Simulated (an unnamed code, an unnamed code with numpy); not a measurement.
# MgS: doping and the phonons, part 2 of 2

Aim: how do added electrons or holes change the phonons of MgS? The cell was relaxed beforehand at this level; its volume lies 3.6 % under that of the starting entry.

unnamed code; DFT LDA, scalar-relativistic, plane waves, PAW.

So far. Step 2 (Tight relaxation): Little changed from the start: no atom moved by 0.005 Å and no cell edge by 0.1 %. The relaxed cell has a = 3.985, c = 6.359 Å (conventional setting).

## Step 6: Phonons, charge -0.24 e/cell

The input, input.yaml:

```yaml
crystal:
  lattice:
    - [3.9849427035, 0.0, 0.0]
    - [-1.9924713518, 3.4510616139, 0.0]
    - [0.0, 0.0, 6.3593168386]
  atoms:
    - { symbol: Mg, position: [0.6666666667, 0.3333333333, 0.4965777203] }
    - { symbol: Mg, position: [0.3333333333, 0.6666666667, 0.9965777203] }
    - { symbol: S, position: [0.3333333333, 0.6666666667, 0.3784212797] }
    - { symbol: S, position: [0.6666666667, 0.3333333333, 0.8784212797] }
total_charge: -0.24
kpoints:
  mp_grid: { grid: [12, 12, 6] }
hamiltonian:
  xc: lda
scf:
  occupations: { method: fermi_dirac, width: 0.1 }
  n_extra_bands: 10
output:
  eigenvalues: true
phonons:
  method: dfpt
```

Started as:

```console
$ dft run input.yaml --threads 4 --pin off --max-ram 8192MiB --backend cpu --events-out ev --progress --plain --runs-dir out
```

Numbers of over 12 decimals in the logs are rounded to 6 here.

The program printed:

```text
[...]
Crystal: 4 atoms, lattice volume = 87.455 Å³
Basis set: ecut = 420 eV, 1725 PW (Γ), exchange–correlation on 54×54×96 points (8 copies of the dense FFT grid, shifted against one another)
Bands: 27, of which v1, the nominal top of the filled ones, is band 16 counted from 1 (15 counted from 0)
Symmetry: 12 space group operations
k-points: 242 of 864 (irreducible under 2 space group operations, time reversal used)
[...]
k-point 1: bands = [... 12 lower, 2.7487, 2.9221, 3.1310, 3.1310, 6.9712, 7.9039, 10.5960, 10.5960, ... 7 higher]
  k-point 2: bands = [... 12 lower, 2.8257, 2.8257, 3.0463, 3.0463, 7.6676, 8.0685, 10.6075, 10.6075, ... 7 higher]
  k-point 241: bands = [... 12 lower, 1.5959, 1.5959, 2.6695, 2.6695, 8.5858, 8.5858, 9.9962, 9.9962, ... 7 higher]
[...]
ASR residual: 3.472e-5 → 0.000e0 eV/Å²; symmetrization residual: 4.186e-6 eV/Å²
  ASR residual per site (eV/Å²): 3.47e-5 3.47e-5 1.71e-5 1.71e-5
[...]
[key lines of the parts left out:]
SCF converged after 9 iterations
Free energy (F): -5546.249353 eV
Fermi energy:    7.677760 eV
```

Wall time 46 s (4 threads of Intel Xeon Platinum 8559C (Emerald Rapids), shared host); peak memory 1.5 GiB; 2.8 min of CPU time.

## Step 7: Self-consistent run, charge -0.08 e/cell

Changes to input.yaml since step 6:

```diff
@@ -10,3 +10,3 @@
     - { symbol: S, position: [0.6666666667, 0.3333333333, 0.8784212797] }
-total_charge: -0.24
+total_charge: -0.08
 kpoints:
@@ -19,4 +19,5 @@
 output:
+  forces: true
+  stress: true
   eigenvalues: true
-phonons:
-  method: dfpt
+  populations: true
```

The program printed:

```text
[...]
Crystal: 4 atoms, lattice volume = 87.455 Å³
Basis set: ecut = 420 eV, 1725 PW (Γ)
Bands: 27, of which v1, the nominal top of the filled ones, is band 16 counted from 1 (15 counted from 0)
Symmetry: 12 space group operations
[...]
k-points: 76 of 864 (time reversal used)
[...]
k-point 2: bands = [... 12 lower, 2.8583, 2.8583, 3.0786, 3.0786, 7.7269, 8.1236, 10.6575, 10.6575, ... 7 higher]
  k-point 75: bands = [... 12 lower, 1.2017, 1.2017, 2.7922, 2.7922, 8.9687, 8.9687, 9.5271, 9.5271, ... 7 higher]
--- Löwdin populations: 4 sites ---
  site symbol       q [e]
     0     Mg      8.6157
     1     Mg      8.6157
     2      S      7.2884
     3      S      7.2884
  spilling = 0.008476 (of n_electrons = 32.080000)
[key lines of the parts left out:]
SCF converged after 7 iterations
Free energy (F): -5547.465997 eV
Fermi energy:    7.479779 eV
P = ⅓ Tr σ = 0.2772 GPa (2.772 kbar)
```

It took 2.9 s on 4 threads; peak memory 0.56 GiB.

## Step 8: Phonons, charge -0.08 e/cell

Changes to input.yaml since step 7:

```diff
@@ -19,5 +19,4 @@
 output:
-  forces: true
-  stress: true
   eigenvalues: true
-  populations: true
+phonons:
+  method: dfpt
```

The program printed:

```text
[...]
Crystal: 4 atoms, lattice volume = 87.455 Å³
Basis set: ecut = 420 eV, 1725 PW (Γ), exchange–correlation on 54×54×96 points (8 copies of the dense FFT grid, shifted against one another)
Bands: 27, of which v1, the nominal top of the filled ones, is band 16 counted from 1 (15 counted from 0)
Symmetry: 12 space group operations
k-points: 242 of 864 (irreducible under 2 space group operations, time reversal used)
[...]
k-point 1: bands = [... 12 lower, 2.7815, 2.9557, 3.1632, 3.1632, 7.0325, 7.9583, 10.6462, 10.6462, ... 7 higher]
  k-point 2: bands = [... 12 lower, 2.8583, 2.8583, 3.0786, 3.0786, 7.7269, 8.1236, 10.6575, 10.6575, ... 7 higher]
  k-point 241: bands = [... 12 lower, 1.6350, 1.6350, 2.7025, 2.7025, 8.6459, 8.6459, 10.0547, 10.0547, ... 7 higher]
[...]
ASR residual: 3.753e-5 → 0.000e0 eV/Å²; symmetrization residual: 2.002e-6 eV/Å²
  ASR residual per site (eV/Å²): 3.75e-5 3.75e-5 2.43e-5 2.43e-5
[...]
[key lines of the parts left out:]
SCF converged after 10 iterations
Free energy (F): -5547.466000 eV
Fermi energy:    7.479798 eV
```

Run time: 45 s. Hardware: 4 threads; peak memory 1.5 GiB; 2.7 min of CPU time.

## Step 9: Ground state, charge 0 e/cell

Changes to input.yaml since step 8:

```diff
@@ -10,3 +10,2 @@
     - { symbol: S, position: [0.6666666667, 0.3333333333, 0.8784212797] }
-total_charge: -0.08
 kpoints:
@@ -19,4 +18,5 @@
 output:
+  forces: true
+  stress: true
   eigenvalues: true
-phonons:
-  method: dfpt
+  populations: true
```

The program printed:

```text
[...]
Crystal: 4 atoms, lattice volume = 87.455 Å³
Basis set: ecut = 420 eV, 1725 PW (Γ)
Bands: 26, of which v1, the nominal top of the filled ones, is band 16 counted from 1 (15 counted from 0)
Symmetry: 12 space group operations
[...]
k-points: 76 of 864 (time reversal used)
[...]
k-point 2: bands = [... 12 lower, 2.8707, 2.8707, 3.0906, 3.0906, 7.7560, 8.1512, 10.6828, 10.6828, ... 6 higher]
  k-point 75: bands = [... 12 lower, 1.2204, 1.2204, 2.8045, 2.8045, 8.9957, 8.9957, 9.5626, 9.5626, ... 6 higher]
--- Löwdin populations: 4 sites ---
  site symbol       q [e]
     0     Mg      8.5949
     1     Mg      8.5949
     2      S      7.2789
     3      S      7.2789
  spilling = 0.007892 (of n_electrons = 32.000000)
[key lines of the parts left out:]
SCF converged after 7 iterations
Free energy (F): -5548.044986 eV
Fermi energy:    5.185972 eV
P = ⅓ Tr σ = -0.0019 GPa (-0.019 kbar)
```

Wall time 3 s (4 threads); peak memory 0.52 GiB.

At this level the gap is 3.35 eV on the k-mesh of the self-consistent run, which can miss the band edges.

## Step 10: Phonons, charge 0 e/cell

Changes to input.yaml since step 9:

```diff
@@ -18,5 +18,4 @@
 output:
-  forces: true
-  stress: true
   eigenvalues: true
-  populations: true
+phonons:
+  method: dfpt
```

The program printed:

```text
[...]
Crystal: 4 atoms, lattice volume = 87.455 Å³
Basis set: ecut = 420 eV, 1725 PW (Γ), exchange–correlation on 54×54×96 points (8 copies of the dense FFT grid, shifted against one another)
Bands: 26, of which v1, the nominal top of the filled ones, is band 16 counted from 1 (15 counted from 0)
Symmetry: 12 space group operations
k-points: 242 of 864 (irreducible under 2 space group operations, time reversal used)
[...]
k-point 1: bands = [... 12 lower, 2.7940, 2.9688, 3.1751, 3.1751, 7.0629, 7.9856, 10.6715, 10.6715, ... 6 higher]
  k-point 2: bands = [... 12 lower, 2.8707, 2.8707, 3.0906, 3.0906, 7.7560, 8.1512, 10.6828, 10.6828, ... 6 higher]
  k-point 241: bands = [... 12 lower, 1.6519, 1.6519, 2.7153, 2.7153, 8.6768, 8.6768, 10.0845, 10.0845, ... 6 higher]
[...]
ASR residual: 8.418e-6 → 0.000e0 eV/Å²; symmetrization residual: 2.615e-6 eV/Å²
  ASR residual per site (eV/Å²): 4.87e-6 4.87e-6 8.42e-6 8.42e-6
[...]
[key lines of the parts left out:]
SCF converged after 9 iterations
Free energy (F): -5548.044989 eV
Fermi energy:    5.185970 eV
```

It took 40 s on 4 threads; peak memory 1.4 GiB; 2.5 min of CPU time.

## Step 11: Ground state, charge 0.08 e/cell

Changes to input.yaml since step 10:

```diff
@@ -10,2 +10,3 @@
     - { symbol: S, position: [0.6666666667, 0.3333333333, 0.8784212797] }
+total_charge: 0.08
 kpoints:
@@ -18,4 +19,5 @@
 output:
+  forces: true
+  stress: true
   eigenvalues: true
-phonons:
-  method: dfpt
+  populations: true
```

The program printed:

```text
[...]
Crystal: 4 atoms, lattice volume = 87.455 Å³
Basis set: ecut = 420 eV, 1725 PW (Γ)
Bands: 26, of which v1, the nominal top of the filled ones, is band 16 counted from 1 (15 counted from 0)
Symmetry: 12 space group operations
[...]
k-points: 76 of 864 (time reversal used)
[...]
k-point 2: bands = [... 12 lower, 2.8500, 2.8500, 3.0688, 3.0688, 7.7643, 8.1641, 10.6970, 10.6970, ... 6 higher]
  k-point 75: bands = [... 12 lower, 1.2143, 1.2143, 2.7800, 2.7800, 9.0084, 9.0084, 9.5797, 9.5797, ... 6 higher]
--- Löwdin populations: 4 sites ---
  site symbol       q [e]
     0     Mg      8.5909
     1     Mg      8.5909
     2      S      7.2464
     3      S      7.2464
  spilling = 0.007691 (of n_electrons = 31.920000)
[key lines of the parts left out:]
SCF converged after 6 iterations
Free energy (F): -5548.319247 eV
Fermi energy:    3.306626 eV
P = ⅓ Tr σ = 0.3432 GPa (3.432 kbar)
```

The job ended after 2.8 s (4 threads; peak memory 0.56 GiB).

## Step 12: Phonons, charge 0.08 e/cell

Changes to input.yaml since step 11:

```diff
@@ -19,5 +19,4 @@
 output:
-  forces: true
-  stress: true
   eigenvalues: true
-  populations: true
+phonons:
+  method: dfpt
```

The program printed:

```text
[...]
Crystal: 4 atoms, lattice volume = 87.455 Å³
Basis set: ecut = 420 eV, 1725 PW (Γ), exchange–correlation on 54×54×96 points (8 copies of the dense FFT grid, shifted against one another)
Bands: 26, of which v1, the nominal top of the filled ones, is band 16 counted from 1 (15 counted from 0)
Symmetry: 12 space group operations
k-points: 242 of 864 (irreducible under 2 space group operations, time reversal used)
[...]
k-point 1: bands = [... 12 lower, 2.7736, 2.9431, 3.1528, 3.1528, 7.0731, 7.9993, 10.6860, 10.6860, ... 6 higher]
  k-point 2: bands = [... 12 lower, 2.8500, 2.8500, 3.0688, 3.0688, 7.7643, 8.1641, 10.6970, 10.6970, ... 6 higher]
  k-point 241: bands = [... 12 lower, 1.6418, 1.6418, 2.6922, 2.6922, 8.6916, 8.6916, 10.0979, 10.0979, ... 6 higher]
[...]
ASR residual: 3.808e-5 → 0.000e0 eV/Å²; symmetrization residual: 2.703e-6 eV/Å²
  ASR residual per site (eV/Å²): 2.52e-5 2.52e-5 3.81e-5 3.81e-5
[...]
[key lines of the parts left out:]
SCF converged after 8 iterations
Free energy (F): -5548.319250 eV
Fermi energy:    3.306623 eV
```

Wall time 42 s (4 threads); peak memory 1.4 GiB; 2.6 min of CPU time.

## Step 13: Self-consistent run, charge 0.24 e/cell

Changes to input.yaml since step 12:

```diff
@@ -10,3 +10,3 @@
     - { symbol: S, position: [0.6666666667, 0.3333333333, 0.8784212797] }
-total_charge: 0.08
+total_charge: 0.24
 kpoints:
@@ -19,4 +19,5 @@
 output:
+  forces: true
+  stress: true
   eigenvalues: true
-phonons:
-  method: dfpt
+  populations: true
```

The program printed:

```text
[...]
Crystal: 4 atoms, lattice volume = 87.455 Å³
Basis set: ecut = 420 eV, 1725 PW (Γ)
Bands: 26, of which v1, the nominal top of the filled ones, is band 16 counted from 1 (15 counted from 0)
Symmetry: 12 space group operations
[...]
k-points: 76 of 864 (time reversal used)
[...]
k-point 2: bands = [... 12 lower, 2.8065, 2.8065, 3.0229, 3.0229, 7.7815, 8.1897, 10.7239, 10.7239, ... 6 higher]
  k-point 75: bands = [... 12 lower, 1.1998, 1.1998, 2.7332, 2.7332, 9.0357, 9.0357, 9.6142, 9.6142, ... 6 higher]
--- Löwdin populations: 4 sites ---
  site symbol       q [e]
     0     Mg      8.5829
     1     Mg      8.5829
     2      S      7.1812
     3      S      7.1812
  spilling = 0.007298 (of n_electrons = 31.760000)
[key lines of the parts left out:]
SCF converged after 6 iterations
Free energy (F): -5548.831645 eV
Fermi energy:    3.119515 eV
P = ⅓ Tr σ = 1.0489 GPa (10.489 kbar)
```

Run time: 3.1 s. Hardware: 4 threads; peak memory 0.55 GiB; 11 s of CPU time.

## Step 14: Phonons, charge 0.24 e/cell

Changes to input.yaml since step 13:

```diff
@@ -19,5 +19,4 @@
 output:
-  forces: true
-  stress: true
   eigenvalues: true
-  populations: true
+phonons:
+  method: dfpt
```

The program printed:

```text
[...]
Crystal: 4 atoms, lattice volume = 87.455 Å³
Basis set: ecut = 420 eV, 1725 PW (Γ), exchange–correlation on 54×54×96 points (8 copies of the dense FFT grid, shifted against one another)
Bands: 26, of which v1, the nominal top of the filled ones, is band 16 counted from 1 (15 counted from 0)
Symmetry: 12 space group operations
k-points: 242 of 864 (irreducible under 2 space group operations, time reversal used)
[...]
k-point 1: bands = [... 12 lower, 2.7310, 2.8958, 3.1060, 3.1060, 7.0942, 8.0265, 10.7134, 10.7134, ... 6 higher]
  k-point 2: bands = [... 12 lower, 2.8066, 2.8066, 3.0229, 3.0229, 7.7815, 8.1897, 10.7239, 10.7239, ... 6 higher]
  k-point 241: bands = [... 12 lower, 1.6197, 1.6197, 2.6480, 2.6480, 8.7222, 8.7222, 10.1250, 10.1250, ... 6 higher]
[...]
ASR residual: 4.187e-5 → 0.000e0 eV/Å²; symmetrization residual: 3.829e-6 eV/Å²
  ASR residual per site (eV/Å²): 2.85e-5 2.85e-5 4.19e-5 4.19e-5
[...]
[key lines of the parts left out:]
SCF converged after 8 iterations
Free energy (F): -5548.831648 eV
Fermi energy:    3.119536 eV
```

Run time: 41 s. Hardware: 4 threads; peak memory 1.4 GiB.

## Step 15: Self-consistent run, charge 0.6 e/cell

Changes to input.yaml since step 14:

```diff
@@ -10,3 +10,3 @@
     - { symbol: S, position: [0.6666666667, 0.3333333333, 0.8784212797] }
-total_charge: 0.24
+total_charge: 0.6
 kpoints:
@@ -19,4 +19,5 @@
 output:
+  forces: true
+  stress: true
   eigenvalues: true
-phonons:
-  method: dfpt
+  populations: true
```

The program printed:

```text
[...]
Crystal: 4 atoms, lattice volume = 87.455 Å³
Basis set: ecut = 420 eV, 1725 PW (Γ)
Bands: 26, of which v1, the nominal top of the filled ones, is band 16 counted from 1 (15 counted from 0)
Symmetry: 12 space group operations
[...]
k-points: 76 of 864 (time reversal used)
[...]
k-point 2: bands = [... 12 lower, 2.7055, 2.7055, 2.9163, 2.9163, 7.8220, 8.2474, 10.7827, 10.7827, ... 6 higher]
  k-point 75: bands = [... 12 lower, 1.1624, 1.1624, 2.6299, 2.6299, 9.0994, 9.0994, 9.6930, 9.6930, ... 6 higher]
--- Löwdin populations: 4 sites ---
  site symbol       q [e]
     0     Mg      8.5650
     1     Mg      8.5650
     2      S      7.0335
     3      S      7.0335
  spilling = 0.006462 (of n_electrons = 31.400000)
[key lines of the parts left out:]
SCF converged after 7 iterations
Free energy (F): -5549.907078 eV
Fermi energy:    2.871476 eV
P = ⅓ Tr σ = 2.6742 GPa (26.742 kbar)
```

Wall time 2.8 s (4 threads); peak memory 0.56 GiB.

## Step 16: Phonons, charge 0.6 e/cell

Changes to input.yaml since step 15:

```diff
@@ -19,5 +19,4 @@
 output:
-  forces: true
-  stress: true
   eigenvalues: true
-  populations: true
+phonons:
+  method: dfpt
```

The program printed:

```text
[...]
Crystal: 4 atoms, lattice volume = 87.455 Å³
Basis set: ecut = 420 eV, 1725 PW (Γ), exchange–correlation on 54×54×96 points (8 copies of the dense FFT grid, shifted against one another)
Bands: 26, of which v1, the nominal top of the filled ones, is band 16 counted from 1 (15 counted from 0)
Symmetry: 12 space group operations
k-points: 242 of 864 (irreducible under 2 space group operations, time reversal used)
[...]
k-point 1: bands = [... 12 lower, 2.6318, 2.7931, 2.9972, 2.9972, 7.1440, 8.0878, 10.7730, 10.7730, ... 6 higher]
  k-point 2: bands = [... 12 lower, 2.7054, 2.7054, 2.9163, 2.9163, 7.8220, 8.2474, 10.7827, 10.7827, ... 6 higher]
  k-point 241: bands = [... 12 lower, 1.5659, 1.5659, 2.5497, 2.5497, 8.7932, 8.7932, 10.1865, 10.1865, ... 6 higher]
[...]
ASR residual: 2.294e-5 → 0.000e0 eV/Å²; symmetrization residual: 3.922e-6 eV/Å²
  ASR residual per site (eV/Å²): 2.29e-5 2.29e-5 2.05e-5 2.05e-5
[...]
[key lines of the parts left out:]
SCF converged after 9 iterations
Free energy (F): -5549.907081 eV
Fermi energy:    2.871438 eV
```

Wall time 43 s (4 threads); peak memory 1.5 GiB.

## Step 17: The series

This step: DFT LDA, scalar-relativistic, plane waves, PAW (unnamed code with numpy post-processing).

At the cell of the ground state; adiabatic phonons, no LO-TO term. Series, by row:

```tsv
cell charge x on a uniform background (positive: holes) (e/cell)	carriers (cm^-3)	pressure change (GPa)	gap between the band sets (eV)	Fermi level - valence top (eV)	largest force component (eV/Å)	highest Γ mode (cm⁻¹)	lowest optical Γ mode (cm⁻¹)	lowest mode off Γ (cm⁻¹)
-0.6	6.86e21	-0.156	3.234	4.545	0.0595	338.7	49.1	-
-0.24	2.74e21	0.251	3.293	4.37	0.0181	344.1	72.6	-
-0.08	9.15e20	0.277	3.326	4.141	0.0044	346.6	81.3	-
0	0	-0.002	3.346	-	1.00e-4	348	85	-
0.08	9.15e20	0.343	3.39	-0.0127	0.0151	343.6	80	-
0.24	2.74e21	1.049	3.473	-0.144	0.0318	337.9	71	-
0.6	6.86e21	2.674	3.656	-0.2714	0.0527	332.6	49	-
```

Table of frequency by cell charge x on a uniform background (positive: holes):

```tsv
cell charge x on a uniform background (positive: holes) (e/cell)	highest Γ mode (cm⁻¹)	lowest optical Γ mode (cm⁻¹)
-0.600	339	49.1
-0.240	344	72.6
-0.080	347	81.3
0.000	348	85
0.080	344	80
0.240	338	71
0.600	333	49
```

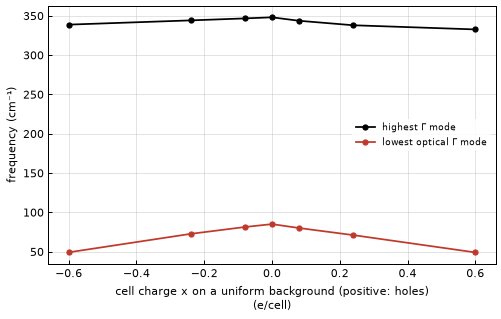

Frequency, plotted against cell charge x on a uniform background (positive: holes).

## Step 18: Outcome

| Property | Result |
| --- | --- |
| cell charge x on a uniform background (positive: holes) (e/cell), first and last | -0.6 and 0.6 |
| pressure change (GPa), first and last | -0.156 and 2.674 |
| gap between the band sets (eV), first and last | 3.234 and 3.656 |
| Fermi level - valence top (eV), first and last | 4.545 and -0.2714 |
| largest force component (eV/Å), first and last | 0.0595 and 0.0527 |
| highest Γ mode (cm⁻¹), first and last | 338.7 and 332.6 |
| lowest optical Γ mode (cm⁻¹), first and last | 49.1 and 49 |

What this shows: With electrons at 6.9e21 cm⁻³ the highest zone-centre frequency falls by 2.7 %. With holes at 6.9e21 cm⁻³ the highest zone-centre frequency falls by 4.4 %. The highest zone-centre frequency goes from 348 to 333 cm⁻¹ at the last point. Frequencies are ranked by size, not followed by pattern, so where modes cross a single mode can soften far more than these figures show. In the members of the series only the zone centre was solved for the phonons. The ions stay at the places of the neutral crystal. The added charge is neutralised by a uniform background, so no dopant atoms are present, and the pressure of such a cell depends on that convention.

[Launcher and loader lines and one remark on files are left out of these logs.]

[Logs are printed without paths, hosts, clocks, repeated set-up lines and the standing remarks that a program may print on its own settings, such as how far it seeks lower states.]

[Hosts, paths, dates, database ids (printed as entryN), source tags and the programs' standing remarks are cut or masked in the printed files.]
